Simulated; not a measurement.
# CH on As (001)

This session takes As and sets out to cut and relax a (001) slab, then find where and how strongly CH adsorbs.

Program: an electronic-structure code. Level of theory: DFT PBE+D3(BJ), scalar-relativistic, plane waves, PAW. These are calculated values, not measurements.

3 further runs of the same task are left out: 1 that didn't finish, 2 set aside as unsound or not needed.

### Step 1. The starting structure

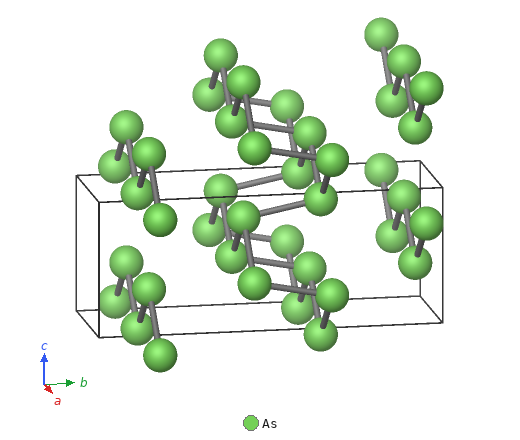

The starting structure, seen slightly off an axis (arsenic green). 2×1×2 cells are drawn. The cell drawn here is the conventional one.

As a file:

```
CELL_PARAMETERS angstrom
1.86806 -5.41476 0.00000
1.86806 5.41476 0.00000
0.00000 0.00000 4.29897
ATOMIC_POSITIONS crystal
As 0.11265 0.88735 0.94444
As 0.61265 0.38735 0.55556
As 0.88735 0.11265 0.05556
As 0.38735 0.61265 0.44444
```

It is the result of an earlier relaxation at this level (volume 21.74 Å³/atom; gap on the mesh: none (metal)).

### Step 2. The slab

Planes are indexed in the bulk's conventional cell (Cmce (No. 64)), a = 3.736 Å, b = 10.830 Å, c = 4.299 Å, α = 90.00°, β = 90.00°, γ = 90.00°.

A (001) slab, 6.0 Å thick as cut, with 17 Å of vacuum, in a 2×1 surface cell; its outer planes are As (top) and As (bottom).

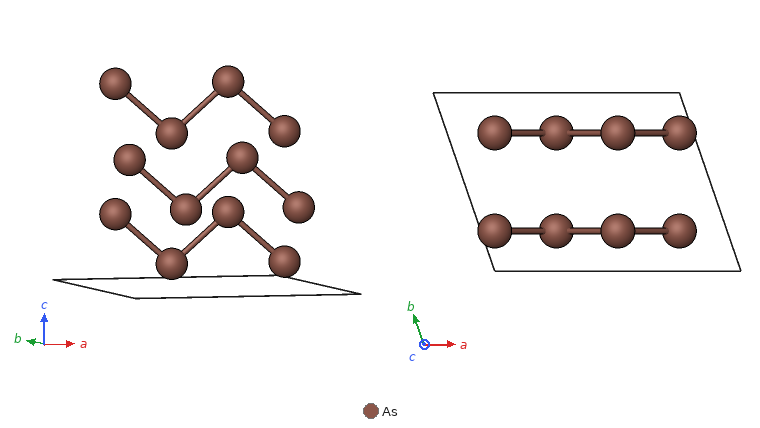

The slab as cut, seen from the side (left, normal up) and from above (right); arsenic brown. 1×1 surface cells are drawn, with atoms on the cell's edges repeated; the outline under the slab is one cell, and the vacuum is left out.

### Step 3. The clean surface, relaxed

input.yaml

```yaml
crystal:
  lattice:
    - [7.47222893, 0.0, 0.0]
    - [-1.8680572325, 5.4147563222, 0.0]
    - [0.0, 0.0, 22.9707150926]
  atoms:
    - { symbol: As, position: [0.4436757393, 0.7747029571, 0.3700363687] }
    - { symbol: As, position: [0.9436757393, 0.7747029571, 0.3700363687] }
    - { symbol: As, position: [0.1936757393, 0.7747029571, 0.4428136994] }
    - { symbol: As, position: [0.6936757393, 0.7747029571, 0.4428136994] }
    - { symbol: As, position: [0.3063242607, 0.2252970429, 0.4636113347] }
    - { symbol: As, position: [0.8063242607, 0.2252970429, 0.4636113347] }
    - { symbol: As, position: [0.0563242607, 0.2252970429, 0.5363886653] }
    - { symbol: As, position: [0.5563242607, 0.2252970429, 0.5363886653] }
    - { symbol: As, position: [0.4436757393, 0.7747029571, 0.5571863006] }
    - { symbol: As, position: [0.9436757393, 0.7747029571, 0.5571863006] }
    - { symbol: As, position: [0.1936757393, 0.7747029571, 0.6299636313] }
    - { symbol: As, position: [0.6936757393, 0.7747029571, 0.6299636313] }
basis:
  ecutwfc: 420
kpoints:
  mp_grid: { grid: [4, 6, 1] }
hamiltonian:
  xc: pbe
  dispersion: d3bj
scf:
  occupations: { method: gaussian, width: 0.1 }
output:
  forces: true
  eigenvalues: true
  write_density: true
  write_potential: true
  elf: true
  volumetric_format: npy
relax:
  adjacent_minimum: "off"
  f_tol: 0.03
  max_steps: 70
  constraints: [{ sites: [0, 1, 2, 3, 4, 5] }]
efield:
  axis: 3
  dipole_correction: true
  ramp_width: 0.04
```

On the command line:

```console
dft run input.yaml --threads 2 --pin off --max-ram 6144MiB --backend cpu --events-out ev --progress --plain --runs-dir out
```

Output:

```text
Warning: RAYON_NUM_THREADS=2 ignored (pool sized by the plan → 2); use --threads N
Engine: dft, aarch64-unknown-linux-gnu
Pseudopotentials: kind: paw
Pseudopotential: As, paw, valence charge 15, recommended cutoff 420 eV (normal), As.paw
Functional definition: PBE
  parameter kappa = 0.804
  parameter beta = 0.06672455060314922
  exchange = pbe_x(kappa = kappa, mu = beta*pi^2/3)
  correlation = pbe_c(beta = beta)
Crystal: 12 atoms, lattice volume = 929.402 Å³
Basis set: ecut = 420 eV, 18177 PW (Γ), exchange–correlation on 100×80×320 points (8 copies of the dense FFT grid, shifted against one another)
Bands: 108, of which v1, the nominal top of the filled ones, is band 90 counted from 1 (89 counted from 0)
Symmetry: 2 space group operations
k-points: 14 of 24 (time reversal used)
Non-local potential: As, projectors of the file, l = 0: 2, l = 1: 2, l = 2: 3, l = 3: 1
PAW form: soft (Blöchl's): semilocal exchange-correlation on the pseudo side does not see the compensation charge
PAW one-centre angular grid: As, 590 points (default); XC on 64 Gauss nodes
Initial density: superposition of atomic densities (neutral atoms: chi_scale 0, normalization atom), corrected by the library's trained network
Initial wavefunctions: pseudopotential atomic-orbital guess
Functional: x = pbe(κ = 0.804, μ = 0.2195149727645171), c = pbe(β = 0.06672455060314922)
SCF iter   1: F=—  HF=-58273.114039 eV  |F-HF|=—  |Δ(HF+E_count)|=         —  Δρ=1.59e-3  dr2=4.52e-2  ethr=1.77e-3  p=-0.000 e·Å  D=-1.38e-14 V/Å  ΔV_dip=0.00 eV  dr2_dipole=4.09e-11  V_vac-E_F(+/−)=4.91/4.91 eV  ⟨swp⟩=6.3  Hψ=5649  notcnv=0  defer=4
efield: sawtooth ramp at fractional position 0.9800 (placed from the atoms, in the widest stretch of the axis that holds none; the zero of the levels goes with the place), width 0.0400; the density the first Hamiltonian is built on has a dipole p = -0.000 e·Å; the dipole correction subtracts the counter field D = -1.38e-14 V/Å, which shifts the + side's vacuum level by +0.00 eV against the − side's; the planar-averaged density in the ramp window peaks in size at 1.2e-6 e/Å³
preconditioner: auto → LDOS  [metal: Δε(μ)=0.013 eV  Ē_g=8.463 eV  σ=0.100 eV  W_gap=0.08  n_scr=138 (ndim 8)  ℏωp=9.4 eV  f_vac=0.646  D(μ)=8.93/eV (n_scr^D=38)  β→1.0]
SCF iter   2: F=—  HF=-58273.111489 eV  |F-HF|=—  |Δ(HF+E_count)|=   2.55e-3  Δρ=8.74e-4  dr2=1.53e-2  ethr=2.51e-5  p=-0.000 e·Å  D=-1.22e-7 V/Å  ΔV_dip=0.00 eV  dr2_dipole=1.12e-7  V_vac-E_F(+/−)=4.87/4.87 eV  ⟨swp⟩=3.0  Hψ=3526  notcnv=0  defer=131
SCF iter   3: F=—  HF=-58273.107683 eV  |F-HF|=—  |Δ(HF+E_count)|=   3.81e-3  Δρ=2.13e-4  dr2=1.17e-3  ethr=8.52e-6  p=-0.000 e·Å  D=-2.26e-6 V/Å  ΔV_dip=0.00 eV  dr2_dipole=2.52e-8  V_vac-E_F(+/−)=4.87/4.87 eV  ⟨swp⟩=3.0  Hψ=2860  notcnv=0  defer=131
SCF iter   4: F=—  HF=-58273.107580 eV  |F-HF|=—  |Δ(HF+E_count)|=   1.03e-4  Δρ=7.36e-5  dr2=1.19e-4  ethr=6.49e-7  p=0.000 e·Å  D=1.84e-7 V/Å  ΔV_dip=-0.00 eV  dr2_dipole=5.19e-12  V_vac-E_F(+/−)=4.86/4.86 eV  ⟨swp⟩=2.0  Hψ=1743  notcnv=0  defer=131
iter 5 did not close the SCF: its close was put off for the readings that it lacked (scf_convergence_deferred on its scf_iter line)
SCF iter   5: F=-58273.107566 eV  HF=-58273.107580 eV  |F-HF|=1.45e-5  |Δ(HF+E_count)|=   4.82e-7  Δρ=2.81e-5  dr2=2.09e-5  ethr=6.61e-8  p=0.000 e·Å  D=7.87e-8 V/Å  ΔV_dip=-0.00 eV  dr2_dipole=2.99e-10  V_vac-E_F(+/−)=4.86/4.86 eV  ⟨swp⟩=2.7  Hψ=2514  notcnv=0  defer=123
SCF iter   6: F=-58273.107578 eV  HF=-58273.107578 eV  |F-HF|=6.30e-8  |Δ(HF+E_count)|=   2.14e-6  Δρ=1.06e-5  dr2=1.89e-6  ethr=1.16e-8  p=0.000 e·Å  D=1.11e-7 V/Å  ΔV_dip=-0.00 eV  dr2_dipole=3.34e-11  V_vac-E_F(+/−)=4.86/4.86 eV  ⟨swp⟩=15.6  Hψ=12586  notcnv=0
SCF 1 converged in 6 iterations: F = -58273.107578 eV  dr2 = 1.89e-6
relax step   1: F+E_penalty+E_count = -58273.10757810 eV  Δ(F+E_penalty+E_count) = +0.000e0 eV  max|allowed force component| = 8.354e-1 eV/Å  Δτ_max = 0.0000 Å  (6 SCF iters, dr2 threshold 2.25e-5 eV, accepted)
[... from here on, the SCF cycles and remarks between the steps are left out ...]
relax step   2: F+E_penalty+E_count = -58273.17102998 eV  Δ(F+E_penalty+E_count) = -6.345e-2 eV  max|allowed force component| = 4.949e-1 eV/Å  Δτ_max = 0.1944 Å  (5 SCF iters, dr2 threshold 4.36e-5 eV, accepted)
relax step   3: F+E_penalty+E_count = -58273.20390809 eV  Δ(F+E_penalty+E_count) = -3.288e-2 eV  max|allowed force component| = 9.930e-2 eV/Å  Δτ_max = 0.0770 Å  (6 SCF iters, dr2 threshold 1.53e-5 eV, accepted)
relax step   4: F+E_penalty+E_count = -58273.23466267 eV  Δ(F+E_penalty+E_count) = -3.075e-2 eV  max|allowed force component| = 1.185e-1 eV/Å  Δτ_max = 0.1540 Å  (8 SCF iters, accepted)
relax step   5: F+E_penalty+E_count = -58273.26451797 eV  Δ(F+E_penalty+E_count) = -2.986e-2 eV  max|allowed force component| = 1.361e-1 eV/Å  Δτ_max = 0.1370 Å  (8 SCF iters, accepted)
relax step   6: F+E_penalty+E_count = -58273.30619095 eV  Δ(F+E_penalty+E_count) = -4.167e-2 eV  max|allowed force component| = 1.735e-1 eV/Å  Δτ_max = 0.1516 Å  (5 SCF iters, dr2 threshold 1.85e-5 eV, accepted)
relax step   7: F+E_penalty+E_count = -58273.38360273 eV  Δ(F+E_penalty+E_count) = -7.741e-2 eV  max|allowed force component| = 2.297e-1 eV/Å  Δτ_max = 0.1882 Å  (6 SCF iters, dr2 threshold 3.01e-5 eV, accepted)
relax step   8: F+E_penalty+E_count = -58273.51562195 eV  Δ(F+E_penalty+E_count) = -1.320e-1 eV  max|allowed force component| = 2.350e-1 eV/Å  Δτ_max = 0.1964 Å  (6 SCF iters, dr2 threshold 5.27e-5 eV, accepted)
relax step   9: F+E_penalty+E_count = -58273.64067668 eV  Δ(F+E_penalty+E_count) = -1.251e-1 eV  max|allowed force component| = 2.999e-1 eV/Å  Δτ_max = 0.1939 Å  (6 SCF iters, dr2 threshold 5.52e-5 eV, accepted)
relax step  10: F+E_penalty+E_count = -58273.74303025 eV  Δ(F+E_penalty+E_count) = -1.024e-1 eV  max|allowed force component| = 1.511e-1 eV/Å  Δτ_max = 0.1971 Å  (6 SCF iters, dr2 threshold 9.00e-5 eV, accepted)
relax step  11: F+E_penalty+E_count = -58273.75531567 eV  Δ(F+E_penalty+E_count) = -1.229e-2 eV  max|allowed force component| = 1.345e-1 eV/Å  Δτ_max = 0.1772 Å  (6 SCF iters, dr2 threshold 5.79e-6 eV, accepted)
relax step  12: F+E_penalty+E_count = -58273.76443841 eV  Δ(F+E_penalty+E_count) = -9.123e-3 eV  max|allowed force component| = 1.902e-2 eV/Å  Δτ_max = 0.0605 Å  (5 SCF iters, dr2 threshold 4.59e-6 eV, accepted)
relax step  13: F+E_penalty+E_count = -58273.76444195 eV  Δ(F+E_penalty+E_count) = -3.538e-6 eV  max|allowed force component| = 1.907e-2 eV/Å  Δτ_max = 0.0000 Å  (4 SCF iters, accepted)
WARN: The output density's exchange-correlation potential varies sharply where the density is thin. Do not read a vacuum level from v_tot or v_xc, or from such a field of the output density. On a cell that repeats whose density bears no net charge and no dipole along the vacuum's axis use v_es (v_loc + v_h of the components); under efield.dipole_correction with no amplitude use v_es + v_field, which holds any external_charges[].barrier, or the levels of the report's work_function block, which leave it out; under a non-zero efield.amplitude the vacuum is tilted and has no level; on a cell that repeats and bears such a dipole with no correction it is tilted too, and efield.dipole_correction with no amplitude gives each side of its ramp a level where efield: is served; in a cell that repeats whose density bears a net charge (total_charge, or a fill off its count) it is curved and has none; of a slab under crystal.periodic whose density bears no net charge use v_es, which has a level on each side, short of where the two are joined; of another it falls or rises all the way out and has none; of a slab beside external_charges read slab_vacuum_level instead, which it has where they leave it neutral. The grid or the basis barely resolves most such structure, and the values can differ between equally converged runs; as a rule a tighter scf.convergence.dr2_threshold does not remove it. Where the density itself ripples (under the LDA too) a higher basis.ecutwfc lessens it. The files hold the spikes' plane waves up to the density's cutoff. Files: v_tot_of_output_density and the like, and their columns of v_z.tsv (output.write_potential); v_xc_of_output_density and the like, and their columns of v_comp_z.tsv (output.write_potential_components). Measured: with its Gaussian average of σ = 0.25 Å subtracted twice, the exchange-correlation potential is over 0.1 eV at 410 of the grid points where the equally averaged density (valence and model cores) is under 1e-3 e/Å³, and 0.262 eV at the most among them, at an averaged density of 8.8e-4 e/Å³. The input density's (outcome.potential() and, of a run that writes arrays, v_tot and v_xc) is over 0.1 eV, so measured, at 410 points of its own thin density, 0.261 eV at the most. See output.write_potential in the manual, Limitations
SCF converged after 4 iterations
Free energy (F): -58273.764442 eV
Harris-Foulkes:  -58273.764442 eV  (|F-HF|=3.93e-8)
Internal energy: -58273.723460 eV  (E = F + TS)
E sigma→0 (E₀):  -58273.743951 eV
Entropy (-TS):   -0.040982 eV (-3.415 meV/atom)
Fermi energy:    -0.266737 eV
Dipole field:    D = 0.030270 V/Å  (p = 0.155471 e·Å, saw-weighted, corrected)
Work function:   Φ+ = 4.0976 eV   Φ− = 4.7929 eV
Levels:          The Fermi level and band energies are counted from a zero that moves with the ramp; work functions are not
--- Per-component energies (eV) ---
  E_band       = -4740.188017
  E_kinetic    = 1224.428310
  E_local      = -169733.918353  (includes V_loc(G=0)·N_el)
  E_nonlocal   = -8049.068935
  E_hartree    = 84982.271318
  E_xc         = -946.039124
  E_vxc        = -943.738425  (∫ρ·V_xc dr)
  E_paw        = -22014.442918  (= ΣΔE_a)
  E_vpaw       = 2796.759593  (= ΣTr[D̂ρ^β])
  E_aug_tail   = 0.000089  (compensation charges beyond the density's cutoff)
  E_efield     = 0.002353  (sawtooth field / dipole correction)
  E_vefield    = 0.819145  (∫n·V_field dr)
  E_ewald      = 56266.340935
  E_disp       = -3.297135  (pairwise vdW)
  E_smearing   = -0.040982  (= −TS)
  E_closure    = 0.000000  (closes the sum)
  Σ components = -58273.764442   (vs F -58273.764442, Δ=0.00e0)
--- Forces (eV/Å), atoms counted from 1 ---
  atom   1  As     0.00352942     0.04991150     0.76017902
  atom   2  As     0.00352942     0.04991150     0.76017902
  atom   3  As    -0.00246326    -0.41166073    -0.90169951
  atom   4  As    -0.00246326    -0.41166073    -0.90169951
  atom   5  As    -0.00204943     0.35750438     0.15892773
  atom   6  As    -0.00204943     0.35750438     0.15892773
  atom   7  As     0.00075776    -0.00206377    -0.01258070
  atom   8  As     0.00075776    -0.00206377    -0.01258070
  atom   9  As    -0.00162714     0.00544686    -0.01906580
  atom  10  As    -0.00162714     0.00544686    -0.01906580
  atom  11  As     0.00185351     0.00085286     0.01423797
  atom  12  As     0.00185351     0.00085286     0.01423797
  max |Σ_I F_I| component: 1.78e-5 eV/Å
--- Band table (eV; the first three rows and the last of 14) ---
  k-point 0: bands = ["-36.6827", "-36.6820", "-36.6599", "-36.6594", "-36.6574", "-36.6565", "-36.6399", "-36.6317", "-36.6248", "-36.6200", "-36.5878", "-36.5772", "-36.5669", "-36.5666", "-36.5461", "-36.5442", "-36.5427", "-36.5420", "-36.5256", "-36.5251", "-36.4425", "-36.4414", "-36.4406", "-36.4321", "-36.4198", "-36.4198", "-36.4195", "-36.4105", "-36.4078", "-36.4076", "-36.4009", "-36.3949", "-36.3858", "-36.3850", "-36.3803", "-36.3788", "-36.3668", "-36.3576", "-36.3534", "-36.3483", "-36.1878", "-36.1862", "-36.1861", "-36.1859", "-36.1687", "-36.1687", "-36.1639", "-36.1599", "-36.1501", "-36.1472", "-35.7236", "-35.7203", "-35.7191", "-35.7147", "-35.6496", "-35.6487", "-35.6285", "-35.6281", "-35.6133", "-35.6112", "-15.0123", "-13.2875", "-12.8061", "-12.5578", "-12.0824", "-11.6025", "-10.4194", "-10.3819", "-9.8684", "-9.7422", "-9.0717", "-7.8735", "-6.2402", "-5.5808", "-5.1983", "-4.6174", "-4.3306", "-3.9292", "-3.3186", "-3.2636", "-3.1116", "-2.9598", "-2.9260", "-2.5668", "-2.5595", "-2.3303", "-1.8649", "-1.1921", "-0.6231", "-0.4895", "-0.0722", "-0.0178", "0.9164", "0.9526", "1.3930", "1.4025", "1.7680", "1.8440", "2.1132", "2.2347", "2.5908", "2.6314", "2.9923", "3.4766", "3.6248", "4.0758", "4.1027", "4.2773"]
[... 3 lines left out ...]
--- Relaxed structure (13 steps of the walk, 13 accepted, 0 SCFs on fresh bases) ---
  F+E_penalty+E_count = -58273.76444195 eV   max|allowed force component| = 1.907e-2 eV/Å
  atoms:
    - { symbol: As, position: [0.44367573930000004, 0.7747029571000001, 0.3700363687] }
    - { symbol: As, position: [0.9436757393000001, 0.7747029571000001, 0.3700363687] }
    - { symbol: As, position: [0.19367573930000004, 0.7747029571000001, 0.4428136994] }
    - { symbol: As, position: [0.6936757393000001, 0.7747029571000001, 0.4428136994] }
    - { symbol: As, position: [0.3063242607000001, 0.22529704290000002, 0.4636113347] }
    - { symbol: As, position: [0.8063242607, 0.22529704290000002, 0.4636113347] }
    - { symbol: As, position: [0.03819415478287232, 0.15311401566691454, 0.5375601544515373] }
    - { symbol: As, position: [0.5381941547828724, 0.15311401566691454, 0.5375601544515373] }
    - { symbol: As, position: [0.4152383728621775, 0.6617366016063501, 0.5415080526178587] }
    - { symbol: As, position: [0.915238372862178, 0.6617366016063501, 0.5415080526178587] }
    - { symbol: As, position: [0.13045659014672453, 0.5228491174479549, 0.6054263575140468] }
    - { symbol: As, position: [0.6304565901467245, 0.5228491174479549, 0.6054263575140468] }
```

Wall time 31 min (2 threads of an Arm CPU, shared host); peak memory 2 GiB.

Step by step:

| step | E - E(step 1) (eV/cell) | largest force component (eV/Å) |
| --- | --- | --- |
| 1 | 0.0000 | 0.8354 |
| 2 | -0.0635 | 0.4949 |
| 3 | -0.0963 | 0.0993 |
| 4 | -0.1271 | 0.1185 |
| 5 | -0.1569 | 0.1361 |
| 6 | -0.1986 | 0.1735 |
| 7 | -0.2760 | 0.2297 |
| 8 | -0.4080 | 0.2350 |
| 9 | -0.5331 | 0.2999 |
| 10 | -0.6355 | 0.1511 |
| 11 | -0.6477 | 0.1345 |
| 12 | -0.6569 | 0.0190 |
| 13 | -0.6569 | 0.0191 |

Step 1 is the start.

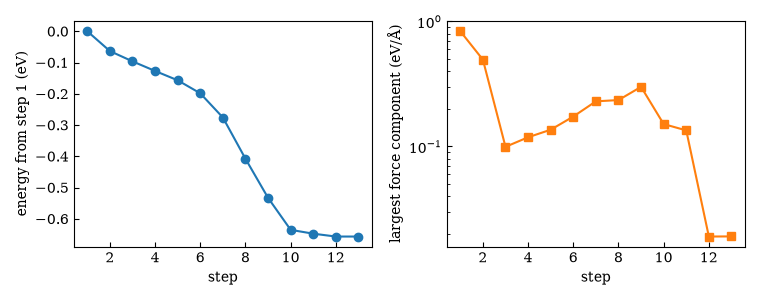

Energy and largest force along the relaxation.

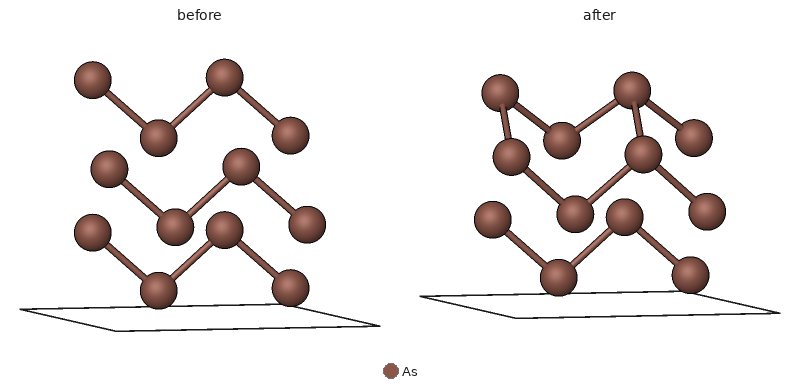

Before and after, at one scale.

The cell repeats along c, and a dipole correction in the vacuum removes the field between the copies.

Atoms 1, 2, 3, 4, 5, 6, counted from 1, stay fixed.

From the log: work function 4.10 eV (top face), 4.79 eV (bottom face); dipole along +c 0.155 e·Å per cell.

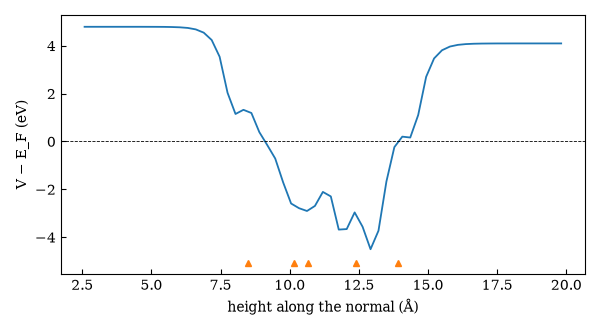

Plane-averaged electrostatic potential energy of an electron across the slab, counted from the Fermi level; triangles mark the atomic planes. The flat parts are the vacuum levels.

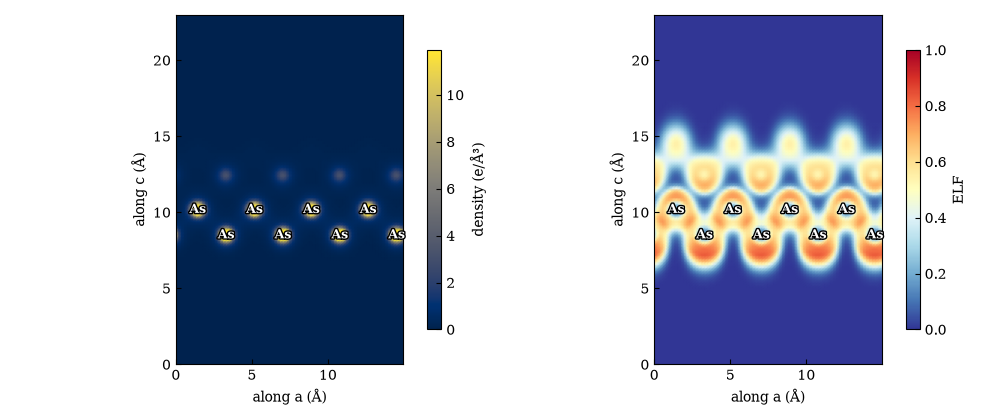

Density (left) and ELF (right) in a lattice plane of the grid's cell (edges 7.47 and 22.97 Å, at 0.775 of the third edge), which holds As. Only atoms in the plane are labelled; the density scale stops at 11.91 e/Å³. Both are smooth fields of the valence electrons: close to the nuclei they are not physical.

Maxima of ELF outside the ion cores: 0.89 beside As, off the lines to its neighbours, 1.3 Å from As; 0.74 on the As–As line, 1.2 Å from As.

(Part 1 of 4 ends here.)
